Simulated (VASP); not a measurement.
# Band structure of VSe₂ by spin

VSe₂ (space group P3̄m1, No. 164); a = 3.332 Å and c = 6.176 Å. Calculated in VASP with the PBEsol functional (10 × 10 × 5 k-points). The cell of 3 atoms carries a moment of 0.50 μB. Zero is the Fermi level, the same for both spins.

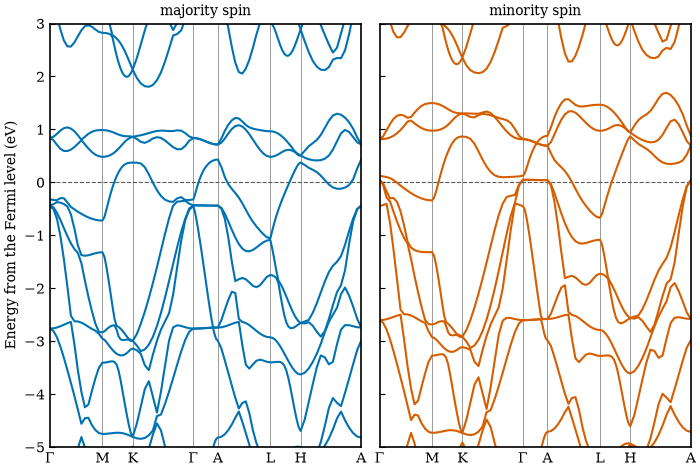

One majority band crosses the Fermi level. Three minority bands cross the Fermi level. The bands are those of this one magnetic state; whether another order of the moments lies lower isn't tested here. The run leaves out spin–orbit coupling, which splits some of these bands by up to a few tenths of an eV.

The run (VASP, SCF and bands, PBEsol, spin-polarised, VSe2, 3 atoms, k-mesh 10×10×5, cutoff 400 eV) took 36 s on 4 MPI ranks of Intel Xeon 6975P-C (Granite Rapids), shared host.
